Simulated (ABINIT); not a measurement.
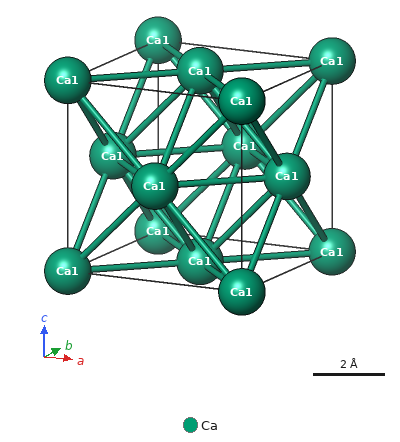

**Figure 1.** The structure (ball-and-stick view of the cell 4 times as large as that of the calculation, set on its symmetry axes, seen slightly off an axis; atoms are numbered from 1 in the order of the input). An atom can appear more than once, as a periodic image. Near neighbours in the periodic cell (some may lie outside the picture): Ca has 12 Ca at 3.95 Å.

Optical-spectrum calculation, with input and output: Ca (part 1 of 2)

Ca (Fm-3m, 1 atom in the cell), computed with Kohn-Sham DFT of a periodic cell, LDA, PseudoDojo NC SR LDA v0.4.1 standard, no spin polarisation (ABINIT 10.8.3).

The structure derives from an entry of the Crystallography Open Database.

### Input
```
# Datasets
ndtset 3

# Pseudopotentials
pp_dirpath "./"
pseudos "Ca.upf"

# Structure
acell 3*1.0
rprim
     0.0000000000     5.2802727374     5.2802727374
     5.2802727374     0.0000000000     5.2802727374
     5.2802727374     5.2802727374     0.0000000000
ntypat 1
znucl 20
natom 1
typat 1
xred
            0.0            0.0            0.0

# Plane-wave basis
ecut 27.0

# k points
ngkpt 8 8 8
nshiftk 4
shiftk
     0.5000000000     0.5000000000     0.5000000000
     0.5000000000     0.0000000000     0.0000000000
     0.0000000000     0.5000000000     0.0000000000
     0.0000000000     0.0000000000     0.5000000000
istwfk *1

# Exchange and correlation
ixc 7

# Bands and occupations
occopt 3
tsmear 0.2 eV

# SCF cycle
nstep 80

# Output
iomode 3
prteig 0
prtebands 0

# Dataset 1: ground state
nband1 9
tolvrs1 1.0e-12
prtden1 1
prtwf1 0
kptopt1 1

# Dataset 2: empty bands at fixed density
iscf2 -3
getden2 1
nband2 15
nbdbuf2 4
tolwfr2 1.0e-12
nstep2 120
prtden2 0
kptopt2 1

# Dataset 3: wave functions and velocity matrix elements in the full zone
optdriver3 8
wfk_task3 "wfk_optics_fullbz"
getwfk3 2
nband3 11
kptopt3 1
prtevk3 1
inclvkb3 2
```

### File optic.abi
```
&FILES
 ddkfile_1 = 'runo_DS3_1_EVK.nc',
 ddkfile_2 = 'runo_DS3_2_EVK.nc',
 ddkfile_3 = 'runo_DS3_3_EVK.nc',
 wfkfile = 'runo_DS3_WFK.nc'
/
&PARAMETERS
 broadening = 0.005512,
 domega = 0.002,
 maxomega = 0.8,
 scissor = 0.000000,
 tolerance = 0.002
/
&COMPUTATIONS
 num_lin_comp = 1,
 lin_comp = 11,
 num_nonlin_comp = 0
/
```

Launch command:
```bash
abinit run.abi > log 2>&1
optic optic.abi > optic.log 2>&1
```

### What the program printed
```
.Version 10.8.3 of ABINIT
 DATASET    1 : space group Fm -3 m (#225); Bravais cF (face-center cubic)
================================================================================
 Values of the parameters that define the memory need for DATASET  1.
     intxc =       0    ionmov =       0      iscf =       7    lmnmax =       6
     lnmax =       6     mgfft =      36  mpssoang =       3    mqgrid =    3001
     natom =       1  nloc_mem =       1    nspden =       1   nspinor =       1
    nsppol =       1      nsym =      48    n1xccc =    2501    ntypat =       1
    occopt =       3   xclevel =       1
       mpw =        1992          nfft =       46656          nkpt =          60
================================================================================
================================================================================

 DATASET    2 : space group Fm -3 m (#225); Bravais cF (face-center cubic)
================================================================================
 Values of the parameters that define the memory need for DATASET  2.
     intxc =       0    ionmov =       0      iscf =      -3    lmnmax =       6
     lnmax =       6     mgfft =      36  mpssoang =       3    mqgrid =    3001
     natom =       1  nloc_mem =       1    nspden =       1   nspinor =       1
    nsppol =       1      nsym =      48    n1xccc =    2501    ntypat =       1
    occopt =       3   xclevel =       1
       mpw =        1992          nfft =       46656          nkpt =          60
================================================================================
================================================================================

 DATASET    3 : space group Fm -3 m (#225); Bravais cF (face-center cubic)
================================================================================
 Values of the parameters that define the memory need for DATASET  3.
     intxc =       0    ionmov =       0      iscf =       7    lmnmax =       6
     lnmax =       6     mgfft =      36  mpssoang =       3    mqgrid =    3001
     natom =       1  nloc_mem =       1    nspden =       1   nspinor =       1
    nsppol =       1      nsym =      48    n1xccc =    2501    ntypat =       1
    occopt =       3   xclevel =       1
       mpw =        1992          nfft =       46656          nkpt =          60
================================================================================
================================================================================

--------------------------------------------------------------------------------
------------- Echo of variables that govern the present computation ------------
--------------------------------------------------------------------------------
 -outvars: echo values of preprocessed input variables --------
            acell      1.0000000000E+00  1.0000000000E+00  1.0000000000E+00 Bohr
              amu      4.00780000E+01
             ecut      2.70000000E+01 Hartree
           getden1          0
           getden2          1
           getden3          0
           getwfk1          0
           getwfk2          0
           getwfk3          2
             iscf1          7
             iscf2         -3
             iscf3          7
              ixc           7
           jdtset        1    2    3
                       outvar_i_n : Printing only first  50 k-points.
         kptrlatt        8   -8    8     -8    8    8     -8   -8    8
          kptrlen      8.44843638E+01
            natom           1
            nband1          9
            nband2         15
            nband3         11
           nbdbuf1          0
           nbdbuf2          4
           nbdbuf3          0
           ndtset           3
            ngfft          36      36      36
             nkpt          60
            nstep1         80
            nstep2        120
            nstep3         80
             nsym          48
           ntypat           1
                       prtocc : prtvol=0, do not print more k-points.
                       prtocc : prtvol=0, do not print more k-points.
                       prtocc : prtvol=0, do not print more k-points.
           occopt           3
        optdriver1          0
        optdriver2          0
        optdriver3          8
           prtden1          1
           prtden2          0
           prtden3          1
        prtebands           0
           prteig           0
           prtevk1          0
           prtevk2          0
           prtevk3          1
            prtwf1          0
            prtwf2          1
            prtwf3          1
            rprim      0.0000000000E+00  5.2802727374E+00  5.2802727374E+00
                       5.2802727374E+00  0.0000000000E+00  5.2802727374E+00
                       5.2802727374E+00  5.2802727374E+00  0.0000000000E+00
           shiftk      5.00000000E-01  5.00000000E-01  5.00000000E-01
          spgroup         225
           tolvrs1     1.00000000E-12
           tolvrs2     0.00000000E+00
           tolvrs3     0.00000000E+00
           tolwfr1     0.00000000E+00
           tolwfr2     1.00000000E-12
           tolwfr3     0.00000000E+00
           tsmear      7.34986444E-03 Hartree
            typat      1
         wfk_task1          0
         wfk_task2          0
         wfk_task3          7
                       outvars : Printing only first  50 k-points.
            znucl       20.00000

================================================================================

 chkinp: Checking input parameters for consistency, jdtset=   1.

 chkinp: Checking input parameters for consistency, jdtset=   2.

 chkinp: Checking input parameters for consistency, jdtset=   3.

================================================================================
== DATASET  1 ==================================================================

--- !DatasetInfo
iteration_state: {dtset: 1, }
dimensions: {natom: 1, nkpt: 60, mband: 9, nsppol: 1, nspinor: 1, nspden: 1, mpw: 1992, }
cutoff_energies: {ecut:  27.0, pawecutdg:  -1.0, }
electrons: {nelect:   1.00000000E+01, charge:   0.00000000E+00, occopt:   3.00000000E+00, tsmear:   7.34986444E-03, }
meta: {optdriver: 0, ionmov: 0, optcell: 0, iscf: 7, paral_kgb: 0, }
...

 Exchange-correlation functional for the present dataset will be:
  LDA: Perdew-Wang 92 LSD fit to Ceperley-Alder data - ixc=7
  J.P.Perdew and Y.Wang, PRB 45, 13244 (1992)

 Real(R)+Recip(G) space primitive vectors, cartesian coordinates (Bohr,Bohr^-1):
 R(1)=  0.0000000  5.2802727  5.2802727  G(1)= -0.0946921  0.0946921  0.0946921
 R(2)=  5.2802727  0.0000000  5.2802727  G(2)=  0.0946921 -0.0946921  0.0946921
 R(3)=  5.2802727  5.2802727  0.0000000  G(3)=  0.0946921  0.0946921 -0.0946921
 Unit cell volume ucvol=  2.9444153E+02 bohr^3
 Angles (23,13,12)=  6.00000000E+01  6.00000000E+01  6.00000000E+01 degrees

 getcut: wavevector=  0.0000  0.0000  0.0000  ngfft=  36  36  36
         ecut(hartree)=     27.000   => boxcut(ratio)=   2.06103

--- Pseudopotential description ------------------------------------------------
- pspini: atom type   1  psp file is ./Ca.upf
  20.00000  10.00000  180309                  znucl, zion, pspdat
12 -1012 2 -1 1724                            pspcod,pspxc,lmax,lloc,mmax
     nproj     2     2     2

   1.25142451E+02                                ecore*ucvol(ha*bohr**3)
--------------------------------------------------------------------------------

================================================================================

--- !BeginCycle
iteration_state: {dtset: 1, }
solver: {iscf: 7, nstep: 80, nline: 4, wfoptalg: 0, }
tolerances: {tolvrs: 1.00E-12, }
...

     iter   Etot(hartree)      deltaE(h)  residm     vres2
 ETOT  1  -38.665144487517    -3.867E+01 1.031E-01 8.209E-01
 ETOT  2  -38.674923303176    -9.779E-03 6.130E-03 6.838E-02
 ETOT  3  -38.674938511637    -1.521E-05 2.811E-03 1.588E-02
 ETOT  4  -38.674940792023    -2.280E-06 2.989E-03 1.218E-04
 ETOT  5  -38.674940861471    -6.945E-08 1.393E-03 6.981E-06
 ETOT  6  -38.674940867934    -6.463E-09 1.334E-03 5.200E-07
 ETOT  7  -38.674940868877    -9.424E-10 8.109E-04 2.797E-08
 ETOT  8  -38.674940869088    -2.110E-10 7.945E-04 2.409E-10
 ETOT  9  -38.674940869117    -2.964E-11 5.566E-04 5.229E-11
 ETOT 10  -38.674940869168    -5.116E-11 4.839E-04 4.388E-14

 At SCF step   10       vres2   =  4.39E-14 < tolvrs=  1.00E-12 =>converged.

 Cartesian components of stress tensor (hartree/bohr^3)
  sigma(1 1)=  8.72439214E-05  sigma(3 2)=  0.00000000E+00
  sigma(2 2)=  8.72439214E-05  sigma(3 1)=  0.00000000E+00
  sigma(3 3)=  8.72439214E-05  sigma(2 1)=  0.00000000E+00
```
